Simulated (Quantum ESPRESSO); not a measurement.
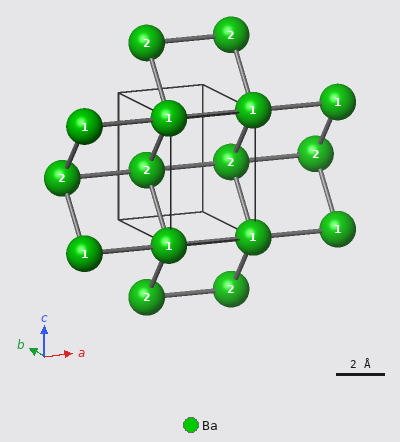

**Figure 1.** The structure as given in the input (ball-and-stick view of the cell of the calculation, seen slightly off an axis; bonded neighbours outside the cell are drawn too; atoms are numbered from 1 in the order of the input). An atom can appear more than once, as a periodic image.

**Run report: Ba, geometry relaxation (part 1 of 4)**

The run: geometry relaxation of Ba (P-1, 2 atoms in the cell). Method and program: Kohn-Sham DFT of a periodic cell, BLYP, unnamed-code NC SR PBE, no spin polarisation (Quantum ESPRESSO 7.5).

The structure derives from a Materials Project entry.

The input
```
&CONTROL
  calculation = 'relax'
  prefix = 'pwscf'
  outdir = './tmp'
  pseudo_dir = './pseudo'
  tprnfor = .true.
  disk_io = 'low'
  nstep = 40
  forc_conv_thr = 0.0004
  etot_conv_thr = 1d-05
/
&SYSTEM
  ibrav = 0
  nat = 2
  ntyp = 1
  ecutwfc = 57
  nbnd = 16
  input_dft = 'blyp'
  occupations = 'smearing'
  smearing = 'mv'
  degauss = 0.01469973
/
&ELECTRONS
  conv_thr = 1d-12
  electron_maxstep = 120
  mixing_beta = 0.7
/
&IONS
  ion_dynamics = 'bfgs'
/
ATOMIC_SPECIES
Ba   137.3270 Ba.upf
CELL_PARAMETERS bohr
  -7.4034131842    0.0000000000    0.0000000000
   0.0000000000    7.4034131842    7.4034131842
   0.0000000000    7.4034131842   -7.4034131842
ATOMIC_POSITIONS bohr
Ba    -7.3961960409    7.6568132129   -7.1163841877
Ba    -0.0072171433    7.1500131556   -0.2870289965
K_POINTS automatic
6 5 5 0 0 0
```

Command:
```bash
OMP_NUM_THREADS=1 pw.x -in pw.in > pw.out
```

What the program printed
```
This program is part of the open-source Quantum ESPRESSO suite
     for quantum simulation of materials; please cite
         "P. Giannozzi et al., J. Phys.:Condens. Matter 21 395502 (2009);
         "P. Giannozzi et al., J. Phys.:Condens. Matter 29 465901 (2017);
         "P. Giannozzi et al., J. Chem. Phys. 152 154105 (2020);
          URL
     in publications or presentations arising from this work. More details at

     IMPORTANT: XC functional enforced from input :
     Exchange-correlation= BLYP
                           (   1   3   1   3   0   0   0)
     Any further DFT definition will be discarded
     Please, verify this is what you really want

     Message from routine setup:
     using ibrav=0 with symmetry is DISCOURAGED, use correct ibrav instead

     G-vector sticks info
     --------------------
     sticks:   dense  smooth     PW     G-vecs:    dense   smooth      PW
     Sum        1409    1409    409                47235    47235    7323

     Using Slab Decomposition

     bravais-lattice index     =            0
     lattice parameter (alat)  =       7.4034  a.u.
     unit-cell volume          =     811.5700 (a.u.)^3
     number of atoms/cell      =            2
     number of atomic types    =            1
     number of electrons       =        20.00
     number of Kohn-Sham states=           16
     kinetic-energy cutoff     =      57.0000  Ry
     charge density cutoff     =     228.0000  Ry
     scf convergence threshold =      1.0E-12
     mixing beta               =       0.7000
     number of iterations used =            8  plain     mixing
     energy convergence thresh.=      1.0E-05
     force convergence thresh. =      4.0E-04
     Exchange-correlation= BLYP
                           (   1   3   1   3   0   0   0)
     nstep                     =           40

     celldm(1)=   7.403413  celldm(2)=   0.000000  celldm(3)=   0.000000
     celldm(4)=   0.000000  celldm(5)=   0.000000  celldm(6)=   0.000000

     crystal axes: (cart. coord. in units of alat)
               a(1) = (  -1.000000   0.000000   0.000000 )
               a(2) = (   0.000000   1.000000   1.000000 )
               a(3) = (   0.000000   1.000000  -1.000000 )

     reciprocal axes: (cart. coord. in units 2 pi/alat)
               b(1) = ( -1.000000  0.000000  0.000000 )
               b(2) = (  0.000000  0.500000  0.500000 )
               b(3) = (  0.000000  0.500000 -0.500000 )

     PseudoPot. # 1 for Ba read from file:
     Ba.upf
     Pseudo is Norm-conserving + core correction, Zval = 10.0
    unnamed make-channels, of a published file: Generated using ONCVPSP code by D. R.
     Using radial grid of 1950 points,  8 beta functions with:
                l(1) =   0
                l(2) =   0
                l(3) =   1
                l(4) =   1
                l(5) =   2
                l(6) =   2
                l(7) =   3
                l(8) =   3

     atomic species   valence    mass     pseudopotential
     Ba               10.00   137.32700     Ba( 1.00)

      2 Sym. Ops., with inversion, found ( 1 have fractional translation)

   Cartesian axes

     site n.     atom                  positions (alat units)
         1        Ba     tau(   1) = (  -0.9990252   1.0342275  -0.9612302  )
         2        Ba     tau(   2) = (  -0.0009748   0.9657725  -0.0387698  )

     number of k points=    76  Marzari-Vanderbilt smearing, width (Ry)=  0.0147
                       cart. coord. in units 2pi/alat
        k(    1) = (   0.0000000   0.0000000   0.0000000), wk =   0.0133333
        k(    2) = (   0.0000000   0.1000000  -0.1000000), wk =   0.0266667
        k(    3) = (   0.0000000   0.2000000  -0.2000000), wk =   0.0266667
        k(    4) = (   0.0000000   0.2000000   0.0000000), wk =   0.0266667
        k(    5) = (   0.0000000   0.3000000  -0.1000000), wk =   0.0266667
        k(    6) = (   0.0000000   0.4000000   0.0000000), wk =   0.0266667
        k(    7) = (  -0.1666667   0.0000000   0.0000000), wk =   0.0266667
        k(    8) = (  -0.1666667   0.1000000  -0.1000000), wk =   0.0266667
        k(    9) = (  -0.1666667   0.2000000  -0.2000000), wk =   0.0266667
        k(   10) = (  -0.1666667   0.2000000   0.0000000), wk =   0.0266667
        k(   11) = (  -0.1666667   0.3000000  -0.1000000), wk =   0.0266667
        k(   12) = (  -0.1666667   0.4000000   0.0000000), wk =   0.0266667
        k(   13) = (  -0.3333333   0.0000000   0.0000000), wk =   0.0266667
        k(   14) = (  -0.3333333   0.1000000  -0.1000000), wk =   0.0266667
        k(   15) = (  -0.3333333   0.2000000  -0.2000000), wk =   0.0266667
        k(   16) = (  -0.3333333   0.2000000   0.0000000), wk =   0.0266667
        k(   17) = (  -0.3333333   0.3000000  -0.1000000), wk =   0.0266667
        k(   18) = (  -0.3333333   0.4000000   0.0000000), wk =   0.0266667
        k(   19) = (   0.5000000   0.0000000   0.0000000), wk =   0.0133333
        k(   20) = (   0.5000000   0.1000000  -0.1000000), wk =   0.0266667
        k(   21) = (   0.5000000   0.2000000  -0.2000000), wk =   0.0266667
        k(   22) = (   0.5000000   0.2000000   0.0000000), wk =   0.0266667
        k(   23) = (   0.5000000   0.3000000  -0.1000000), wk =   0.0266667
        k(   24) = (   0.5000000   0.4000000   0.0000000), wk =   0.0266667
        k(   25) = (   0.0000000   0.1000000   0.1000000), wk =   0.0266667
        k(   26) = (   0.0000000   0.2000000   0.2000000), wk =   0.0266667
        k(   27) = (   0.0000000   0.0000000   0.2000000), wk =   0.0266667
        k(   28) = (   0.0000000   0.3000000   0.1000000), wk =   0.0266667
        k(   29) = (   0.0000000  -0.1000000   0.3000000), wk =   0.0266667
        k(   30) = (   0.0000000  -0.1000000  -0.3000000), wk =   0.0266667
        k(   31) = (   0.0000000   0.0000000   0.4000000), wk =   0.0266667
        k(   32) = (   0.1666667   0.1000000   0.1000000), wk =   0.0266667
        k(   33) = (  -0.1666667  -0.1000000   0.1000000), wk =   0.0266667
        k(   34) = (  -0.1666667   0.1000000   0.1000000), wk =   0.0266667
        k(   35) = (   0.1666667   0.2000000   0.2000000), wk =   0.0266667
        k(   36) = (  -0.1666667  -0.2000000   0.2000000), wk =   0.0266667
        k(   37) = (  -0.1666667   0.2000000   0.2000000), wk =   0.0266667
        k(   38) = (   0.1666667   0.2000000   0.0000000), wk =   0.0266667
        k(   39) = (   0.1666667   0.0000000   0.2000000), wk =   0.0266667
        k(   40) = (   0.1666667   0.0000000  -0.2000000), wk =   0.0266667
        k(   41) = (   0.1666667   0.3000000   0.1000000), wk =   0.0266667
        k(   42) = (  -0.1666667  -0.3000000   0.1000000), wk =   0.0266667
        k(   43) = (   0.1666667  -0.1000000   0.3000000), wk =   0.0266667
        k(   44) = (   0.1666667   0.1000000  -0.3000000), wk =   0.0266667
        k(   45) = (  -0.1666667  -0.1000000  -0.3000000), wk =   0.0266667
        k(   46) = (  -0.1666667   0.1000000   0.3000000), wk =   0.0266667
        k(   47) = (   0.1666667  -0.3000000  -0.1000000), wk =   0.0266667
        k(   48) = (   0.1666667   0.4000000   0.0000000), wk =   0.0266667
        k(   49) = (   0.1666667   0.0000000   0.4000000), wk =   0.0266667
        k(   50) = (   0.1666667   0.0000000  -0.4000000), wk =   0.0266667
        k(   51) = (   0.3333333   0.1000000   0.1000000), wk =   0.0266667
        k(   52) = (  -0.3333333  -0.1000000   0.1000000), wk =   0.0266667
        k(   53) = (  -0.3333333   0.1000000   0.1000000), wk =   0.0266667
        k(   54) = (   0.3333333   0.2000000   0.2000000), wk =   0.0266667
        k(   55) = (  -0.3333333  -0.2000000   0.2000000), wk =   0.0266667
        k(   56) = (  -0.3333333   0.2000000   0.2000000), wk =   0.0266667
        k(   57) = (   0.3333333   0.2000000   0.0000000), wk =   0.0266667
        k(   58) = (   0.3333333   0.0000000   0.2000000), wk =   0.0266667
        k(   59) = (   0.3333333   0.0000000  -0.2000000), wk =   0.0266667
        k(   60) = (   0.3333333   0.3000000   0.1000000), wk =   0.0266667
        k(   61) = (  -0.3333333  -0.3000000   0.1000000), wk =   0.0266667
        k(   62) = (   0.3333333  -0.1000000   0.3000000), wk =   0.0266667
        k(   63) = (   0.3333333   0.1000000  -0.3000000), wk =   0.0266667
        k(   64) = (  -0.3333333  -0.1000000  -0.3000000), wk =   0.0266667
        k(   65) = (  -0.3333333   0.1000000   0.3000000), wk =   0.0266667
        k(   66) = (   0.3333333  -0.3000000  -0.1000000), wk =   0.0266667
        k(   67) = (   0.3333333   0.4000000   0.0000000), wk =   0.0266667
        k(   68) = (   0.3333333   0.0000000   0.4000000), wk =   0.0266667
        k(   69) = (   0.3333333   0.0000000  -0.4000000), wk =   0.0266667
        k(   70) = (  -0.5000000   0.1000000   0.1000000), wk =   0.0266667
        k(   71) = (  -0.5000000   0.2000000   0.2000000), wk =   0.0266667
        k(   72) = (  -0.5000000   0.0000000   0.2000000), wk =   0.0266667
        k(   73) = (  -0.5000000   0.3000000   0.1000000), wk =   0.0266667
        k(   74) = (  -0.5000000  -0.1000000   0.3000000), wk =   0.0266667
        k(   75) = (   0.5000000  -0.1000000  -0.3000000), wk =   0.0266667
        k(   76) = (  -0.5000000   0.0000000   0.4000000), wk =   0.0266667

     Dense  grid:    47235 G-vectors     FFT dimensions: (  36,  54,  54)

     Initial potential from superposition of free atoms

     starting charge      19.9669, renormalised to      20.0000
     Starting wfcs are   10 randomized atomic wfcs +    6 random wfcs

     Self-consistent Calculation

     iteration #  1     ecut=    57.00 Ry     beta= 0.70
     Davidson diagonalization with overlap
     ethr =  1.00E-02,  avg # of iterations =  7.3

     Threshold (ethr) on eigenvalues was too large:
     Diagonalizing with lowered threshold

     Davidson diagonalization with overlap
     c_bands:  1 eigenvalues not converged
     ethr =  5.41E-05,  avg # of iterations = 10.7

     total energy              =    -111.46082717 Ry
     estimated scf accuracy    <       0.01211127 Ry

     iteration #  2     ecut=    57.00 Ry     beta= 0.70
     Davidson diagonalization with overlap
     ethr =  6.06E-05,  avg # of iterations =  2.7

     total energy              =    -111.46330420 Ry
     estimated scf accuracy    <       0.00678325 Ry

     iteration #  3     ecut=    57.00 Ry     beta= 0.70
     Davidson diagonalization with overlap
     ethr =  3.39E-05,  avg # of iterations =  2.1

     total energy              =    -111.46497549 Ry
     estimated scf accuracy    <       0.00026316 Ry

     iteration #  4     ecut=    57.00 Ry     beta= 0.70
     Davidson diagonalization with overlap
     c_bands:  2 eigenvalues not converged
     c_bands:  1 eigenvalues not converged
     c_bands:  1 eigenvalues not converged
     c_bands:  1 eigenvalues not converged
     c_bands:  1 eigenvalues not converged
     c_bands:  1 eigenvalues not converged
     c_bands:  1 eigenvalues not converged
     c_bands:  1 eigenvalues not converged
     c_bands:  1 eigenvalues not converged
     c_bands:  1 eigenvalues not converged
     c_bands:  1 eigenvalues not converged
     c_bands:  1 eigenvalues not converged
     c_bands:  1 eigenvalues not converged
     ethr =  1.32E-06,  avg # of iterations = 10.9

     total energy              =    -111.46513892 Ry
     estimated scf accuracy    <       0.00002698 Ry

     iteration #  5     ecut=    57.00 Ry     beta= 0.70
     Davidson diagonalization with overlap
     c_bands:  1 eigenvalues not converged
     ethr =  1.35E-07,  avg # of iterations =  5.9

     total energy              =    -111.46515412 Ry
     estimated scf accuracy    <       0.00000231 Ry

     iteration #  6     ecut=    57.00 Ry     beta= 0.70
     Davidson diagonalization with overlap
     c_bands:  1 eigenvalues not converged
     ethr =  1.16E-08,  avg # of iterations =  5.1

     total energy              =    -111.46515560 Ry
     estimated scf accuracy    <       0.00000077 Ry

     iteration #  7     ecut=    57.00 Ry     beta= 0.70
     Davidson diagonalization with overlap
     ethr =  3.85E-09,  avg # of iterations =  2.8

     total energy              =    -111.46515584 Ry
     estimated scf accuracy    <       0.00000003 Ry

     iteration #  8     ecut=    57.00 Ry     beta= 0.70
     Davidson diagonalization with overlap
     ethr =  1.58E-10,  avg # of iterations =  6.1

     total energy              =    -111.46515589 Ry
     estimated scf accuracy    <          2.3E-09 Ry

     iteration #  9     ecut=    57.00 Ry     beta= 0.70
     Davidson diagonalization with overlap
     ethr =  1.13E-11,  avg # of iterations =  6.1

     total energy              =    -111.46515589 Ry
     estimated scf accuracy    <          1.7E-10 Ry

     iteration # 10     ecut=    57.00 Ry     beta= 0.70
     Davidson diagonalization with overlap
     ethr =  8.68E-13,  avg # of iterations =  5.5

     total energy              =    -111.46515589 Ry
     estimated scf accuracy    <          7.3E-12 Ry

[... 69 further cycles ...]
     iteration #  9     ecut=    57.00 Ry     beta= 0.70
     Davidson diagonalization with overlap
     ethr =  1.00E-13,  avg # of iterations =  5.6

     total energy              =    -111.47337615 Ry
     estimated scf accuracy    <          6.7E-13 Ry

     iteration # 10     ecut=    57.00 Ry     beta= 0.70
     Davidson diagonalization with overlap
     ethr =  1.00E-13,  avg # of iterations =  1.5

     total energy              =    -111.47337615 Ry
     estimated scf accuracy    <          5.8E-14 Ry

     iteration # 11     ecut=    57.00 Ry     beta= 0.70
     Davidson diagonalization with overlap
     ethr =  1.00E-13,  avg # of iterations =  1.0

     End of self-consistent calculation

          k = 0.0000 0.0000 0.0000 (  5913 PWs)   bands (ev):

   -22.5627 -22.4348  -8.0188  -8.0188  -7.3752  -7.3720  -7.3720  -7.2349
     4.1276   5.6040   6.6195   6.6275   7.2962   9.6707   9.6708  10.0317

          k = 0.0000 0.1000-0.1000 (  5897 PWs)   bands (ev):

   -22.5505 -22.4470  -7.9699  -7.9620  -7.4488  -7.4394  -7.3616  -7.2481
     4.4346   5.8525   6.7677   6.8934   7.0911   9.6752   9.6784   9.7007

          k = 0.0000 0.2000-0.2000 (  5903 PWs)   bands (ev):

   -22.5185 -22.4790  -7.8305  -7.8087  -7.6328  -7.6095  -7.3262  -7.2829
     5.2117   5.9993   6.9953   7.1203   7.6356   8.6869   8.9019   9.1405

          k = 0.0000 0.2000 0.0000 (  5892 PWs)   bands (ev):

   -22.5405 -22.4568  -8.0579  -7.7847  -7.6512  -7.3505  -7.3473  -7.2586
     4.6808   6.1232   6.7921   6.9164   7.2255   8.8204   9.4804   9.7511

          k = 0.0000 0.3000-0.1000 (  5893 PWs)   bands (ev):

   -22.5144 -22.4824  -8.0270  -7.8753  -7.5716  -7.4012  -7.3216  -7.2865
     5.3480   6.1607   7.0099   7.0869   7.6845   7.8883   9.3872   9.4584

          k = 0.0000 0.4000 0.0000 (  5848 PWs)   bands (ev):

   -22.5041 -22.4919  -8.1197  -8.0637  -7.3745  -7.3100  -7.3068  -7.2966
     5.7132   6.1498   7.1200   7.3051   7.3396   7.7391   9.2242   9.3040

          k =-0.1667 0.0000 0.0000 (  5890 PWs)   bands (ev):

   -22.5466 -22.4196  -7.9940  -7.9940  -7.5795  -7.4179  -7.3541  -7.3541
     4.5284   5.7841   6.7489   7.0527   8.1132   8.1224   8.1224  10.5115

          k =-0.1667 0.1000-0.1000 (  5902 PWs)   bands (ev):

   -22.5345 -22.4317  -7.9454  -7.9377  -7.5644  -7.4332  -7.4287  -7.4207
     4.8333   6.0171   7.0111   7.1967   7.6539   8.2192   8.4581   9.9779

          k =-0.1667 0.2000-0.2000 (  5887 PWs)   bands (ev):

   -22.5027 -22.4635  -7.8073  -7.7860  -7.6132  -7.5889  -7.5207  -7.4724
     5.5798   6.2244   7.4910   7.5685   7.7129   8.3271   8.7207   9.2402

          k =-0.1667 0.2000 0.0000 (  5896 PWs)   bands (ev):

   -22.5246 -22.4414  -8.0322  -7.7624  -7.6309  -7.5494  -7.4448  -7.3298
     5.0697   6.2535   7.0666   7.4850   7.5366   7.9565   8.6608   9.3442

          k =-0.1667 0.3000-0.1000 (  5894 PWs)   bands (ev):

   -22.4987 -22.4669  -8.0012  -7.8512  -7.5525  -7.5173  -7.4759  -7.3827
     5.7054   6.4041   7.3675   7.3978   7.7783   7.9271   8.3504   9.0273

          k =-0.1667 0.4000 0.0000 (  5882 PWs)   bands (ev):

   -22.4884 -22.4763  -8.0926  -8.0372  -7.5037  -7.4886  -7.3564  -7.2898
     6.0742   6.6344   6.8708   7.1455   7.6637   7.7486   8.5182   9.3634

          k =-0.3333 0.0000 0.0000 (  5906 PWs)   bands (ev):

   -22.5141 -22.3889  -7.9577  -7.9435  -7.9435  -7.7606  -7.3180  -7.3180
     5.3824   6.2338   6.9531   6.9531   7.0272   7.7537   9.5408   9.5409

          k =-0.3333 0.1000-0.1000 (  5915 PWs)   bands (ev):

   -22.5022 -22.4008  -7.9386  -7.8956  -7.8884  -7.7786  -7.3908  -7.3829
     5.6743   6.3871   7.0033   7.0966   7.2931   7.6534   9.1159   9.5946

          k =-0.3333 0.2000-0.2000 (  5907 PWs)   bands (ev):

   -22.4709 -22.4321  -7.8891  -7.8296  -7.7565  -7.7399  -7.5665  -7.5472
     6.2133   6.4166   7.5017   7.6027   7.7760   7.8532   8.5905   9.5200

          k =-0.3333 0.2000 0.0000 (  5915 PWs)   bands (ev):

   -22.4924 -22.4104  -7.9798  -7.9229  -7.7943  -7.7157  -7.5851  -7.2943
     5.8468   6.3546   7.0789   7.1660   7.4302   7.9336   9.1218   9.6724

          k =-0.3333 0.3000-0.1000 (  5894 PWs)   bands (ev):

   -22.4669 -22.4356  -7.9489  -7.8828  -7.8323  -7.8001  -7.5102  -7.3460
     6.1532   6.2385   7.1516   7.5641   7.9700   8.6371   8.6560   8.8377

          k =-0.3333 0.4000 0.0000 (  5892 PWs)   bands (ev):

   -22.4568 -22.4448  -8.0374  -7.9832  -7.8643  -7.8458  -7.3205  -7.2555
     6.0270   6.0315   6.9659   7.2914   8.6068   8.8902   9.1294   9.5896

          k = 0.5000 0.0000 0.0000 (  5922 PWs)   bands (ev):

   -22.4977 -22.3734  -8.1341  -7.9220  -7.9178  -7.9178  -7.2997  -7.2997
     5.9707   6.5388   6.5392   6.5392   7.1910   7.6143   9.1797   9.1797

          k = 0.5000 0.1000-0.1000 (  5904 PWs)   bands (ev):

   -22.4858 -22.3852  -8.1134  -7.9418  -7.8698  -7.8633  -7.3714  -7.3638
     6.3496   6.4428   6.6936   6.8322   7.1512   7.4791   8.6887   9.9071

          k = 0.5000 0.2000-0.2000 (  5900 PWs)   bands (ev):

   -22.4548 -22.4163  -8.0596  -7.9941  -7.7341  -7.7165  -7.5448  -7.5260
     6.3824   6.6102   7.1459   7.3115   7.5389   7.8538   8.3041   9.5653

          k = 0.5000 0.2000 0.0000 (  5906 PWs)   bands (ev):

   -22.4761 -22.3948  -8.0963  -7.9574  -7.9532  -7.6934  -7.5632  -7.2764
     6.1356   6.5496   6.6952   7.1308   7.1309   7.8827   9.3288   9.5123

          k = 0.5000 0.3000-0.1000 (  5898 PWs)   bands (ev):

   -22.4508 -22.4197  -8.0522  -7.9991  -7.9219  -7.7761  -7.4897  -7.3274
     5.9818   6.1737   7.1801   7.7763   7.8123   8.5380   8.5646   8.7450

          k = 0.5000 0.4000 0.0000 (  5902 PWs)   bands (ev):
```

Cost: the BLYP relaxation behind this (2 atoms in its input) took 20 min of wall time on one thread of Intel Xeon Platinum 8259CL (Skylake/Cascade Lake). The host was shared, so the time is rough.
